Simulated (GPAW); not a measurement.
# K2S: convergence and level of theory in optics, part 2 of 2

How far do the settings move the optical read-outs of K2S?

GPAW 26.7.0; DFT, revPBE, plane-wave PAW (GPAW data sets), scalar-relativistic, RPA, optical limit.

So far, electronic dielectric constant ε∞, mean over x, y and z (by symmetry where fewer were run): step 4 (dielectric function, RPA) 3.38.

**7. Bootstrap kernel with scissors of 2 eV**

The bootstrap kernel takes its long-range strength from the dielectric function itself, with no typed parameter.

This step: DFT, revPBE, plane-wave PAW (GPAW data sets), scalar-relativistic, linear-response TDDFT with the bootstrap kernel, optical limit (GPAW 26.7.0).

df.py

```python
from gpaw.response.df import DielectricFunction

df = DielectricFunction('full.gpw', frequencies={'type': 'nonlinear', 'domega0': 0.03, 'omega2': 8},
                        ecut=30,
                        eta=0.2,
                        nbands=71,
                        eshift=2,
                        txt='df.txt')
for direction in ['x']:
    df.get_dielectric_function(xc='Bootstrap', direction=direction, filename=f'df_{direction}.csv')
```

On the command line:

```console
$ OMP_NUM_THREADS=1 python df.py
```

Numbers of over 12 decimals in the logs are rounded to 6 here.

The log of the run:

```text
Using integrator: PointIntegrator
NonLinearFrequencyDescriptor(from 0.000 to 51.418 eV, 469 points)
Nonperiodic BCs:  [False False False]
Using integrator: PointIntegrator
NonLinearFrequencyDescriptor(from 0.000 to 51.418 eV, 469 points)
Nonperiodic BCs:  [False False False]

Calculating chi0 body with:
    Ground state adapter containing:
    Number of spins: 1
    Number of kpoints: 144
    Number of irreducible kpoints: 47
    Number of completely occupied states: 24
    Number of partially occupied states: 24

    Linear response parametrization:
    q_c: [0.0, 0.0, 0.0]
[...]
Calculating chi0 optical extensions with:
    Ground state adapter containing:
    Number of spins: 1
    Number of kpoints: 144
    Number of irreducible kpoints: 47
    Number of completely occupied states: 24
    Number of partially occupied states: 24

    Linear response parametrization:
    Number of frequency points: 469
    Planewave cutoff: 30.0
    Number of bands: 71
    Number of planewaves: 53
    Broadening (eta): 0.2
Integrating chi0 head and wings.

Symmetries of q_c:
    Direct symmetries (Uq -> q): 4
    Indirect symmetries (TUq -> q): 0
In total 4 allowed symmetries.

47 groups of equivalent kpoints. 67.361111% reduction.

Integral kind: spectral function wings
```

It took 2.1 min on 1 thread of Arm Neoverse N1, shared host; peak memory 0.31 GiB.

This step gave:

* electronic dielectric constant ε∞ along x: 3.539

The runs together. Table of Im ε by photon energy; read off at these points:

```tsv
photon energy (eV)	base run	bootstrap kernel with scissors of 2 eV
0.0	0	0
1.0	0.0215	0.0153
2.0	0.0536	0.0345
3.0	0.135	0.0648
4.0	0.761	0.127
5.0	2.70	0.337
5.8	4.04	1.70
6.0	3.94	2.71
7.0	3.75	5.90
7.5	2.90	6.82
8.0	2.74	5.04
9.0	2.08	3.35
10.0	1.26	2.48
11.0	1.11	1.63
12.0	0.837	1.05
13.0	0.870	1.02
14.0	0.606	0.826
15.0	0.868	0.836
16.0	0.795	0.655
17.0	1.11	0.959
```

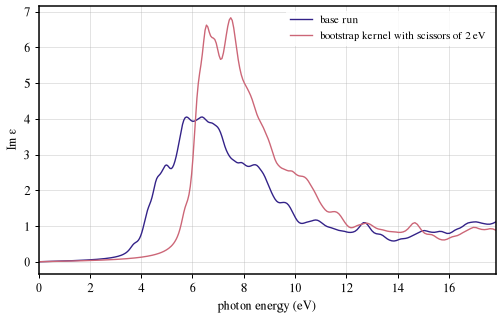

Im ε against photon energy.

ε∞ along x goes from 3.38 to 3.54, at about the same cost with the bands' step included (this step alone took 2.1 min, against 2.2 min). Kernel and scissors change together here, so their effects are mixed. The two runs hold different numbers of directions, so their times don't compare closely.

**8. ALDA kernel**

The adiabatic LDA kernel adds short-range exchange and correlation to the response; in crystals it binds no excitons.

This step: DFT, revPBE, plane-wave PAW (GPAW data sets), scalar-relativistic, linear-response TDDFT with the ALDA kernel, optical limit (GPAW 26.7.0).

df.py

```python
from gpaw.response.df import DielectricFunction

df = DielectricFunction('full.gpw', frequencies={'type': 'nonlinear', 'domega0': 0.03, 'omega2': 8},
                        ecut=30,
                        eta=0.2,
                        nbands=71,
                        txt='df.txt')
for direction in ['x']:
    df.get_dielectric_function(xc='ALDA', direction=direction, filename=f'df_{direction}.csv')
```

On the command line:

```console
$ OMP_NUM_THREADS=1 python df.py
```

The log of the run:

```text
Using integrator: PointIntegrator
NonLinearFrequencyDescriptor(from 0.000 to 51.418 eV, 469 points)
Nonperiodic BCs:  [False False False]
Using integrator: PointIntegrator
NonLinearFrequencyDescriptor(from 0.000 to 51.418 eV, 469 points)
Nonperiodic BCs:  [False False False]

Calculating chi0 body with:
    Ground state adapter containing:
    Number of spins: 1
    Number of kpoints: 144
    Number of irreducible kpoints: 47
    Number of completely occupied states: 24
    Number of partially occupied states: 24

    Linear response parametrization:
    q_c: [0.0, 0.0, 0.0]
[...]
Calculating chi0 optical extensions with:
    Ground state adapter containing:
    Number of spins: 1
    Number of kpoints: 144
    Number of irreducible kpoints: 47
    Number of completely occupied states: 24
    Number of partially occupied states: 24

    Linear response parametrization:
    Number of frequency points: 469
    Planewave cutoff: 30.0
    Number of bands: 71
    Number of planewaves: 53
    Broadening (eta): 0.2
Integrating chi0 head and wings.

Symmetries of q_c:
    Direct symmetries (Uq -> q): 4
    Indirect symmetries (TUq -> q): 0
In total 4 allowed symmetries.

47 groups of equivalent kpoints. 67.361111% reduction.

Integral kind: spectral function wings
```

Run time: 2.2 min. Hardware: 1 thread; peak memory 0.6 GiB.

Read-outs, printed or worked out from the files:

```
electronic dielectric constant ε∞ along x : 3.533
```

The runs together. The Im ε by photon energy; read off at these points:

```tsv
photon energy (eV)	base run	ALDA kernel
0.0	0	0
2.0	0.0536	0.0567
4.0	0.761	0.798
6.0	3.94	4.18
6.4	4.05	4.31
8.0	2.74	2.95
10.0	1.26	1.25
12.0	0.837	0.910
14.0	0.606	0.737
16.0	0.795	0.912
```

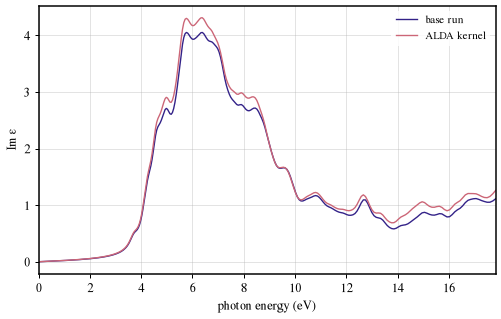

Im ε against photon energy.

ε∞ along x goes from 3.38 to 3.53, at about the same cost with the bands' step included (this step alone took 2.2 min, against 2.2 min). The two runs hold different numbers of directions, so their times don't compare closely.

**9. Runs side by side**

Times include the step that made the bands; memory is that of the last step alone.

Times are for 1 thread of Arm Neoverse N1, shared host. Results by setting:

```tsv
no.	run	electronic dielectric constant ε∞ along x	time	memory (GiB)
1	dielectric function, RPA	3.379	18 min	0.3
2	long-range kernel, α = 0.2 with scissors of 1.5 eV	3.087	18 min	0.31
3	scissors of 1 eV	3.121	18 min	0.31
4	bootstrap kernel with scissors of 2 eV	3.539	18 min	0.31
5	ALDA kernel	3.533	18 min	0.6
```

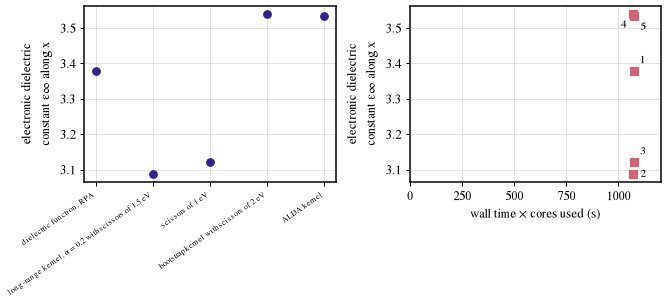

The series as plots; the last panel sets the first result against cost, with the runs numbered as in the table.

**10. Summary of results**

| Item | Value |
| --- | --- |
| electronic dielectric constant ε∞, mean over x, y and z (by symmetry where fewer were run) (RPA) | 3.38 |

What this shows: ε∞ moves most in “long-range kernel, α = 0.2 with scissors of 1.5 eV, E ∥ x” (-9 %), “scissors of 1 eV, E ∥ x” (-8 %) and “bootstrap kernel with scissors of 2 eV, E ∥ x” (+5 %). On the mesh the gap is 3.00 eV and the least direct gap 3.00 eV. Across the runs of step 9 the electronic dielectric constant ε∞ along x runs from 3.09 (long-range kernel, α = 0.2 with scissors of 1.5 eV) to 3.54 (bootstrap kernel with scissors of 2 eV). In the base spectrum excitons and phonon-assisted transitions are missing; revPBE gaps are as a rule too small, which pulls the onset down and ε∞ up. Long-range and bootstrap kernels model the attraction of electron and hole only roughly. The curves end at 18 eV, about where the summed bands run out. In the base run the sum runs over mesh points 0.24 Å⁻¹ apart with no interpolation, so peaks are partly noise of the mesh and static values carry its error.

[Machine, clock and banner lines and Python warnings are left out of the logs.]

[Logs are printed without paths, hosts, clocks, repeated set-up lines and the standing remarks that a program may print on its own settings, such as how far it seeks lower states.]

[Hosts, paths, dates, database ids (printed as entryN), source tags and the programs' standing remarks are cut or masked in the printed files.]
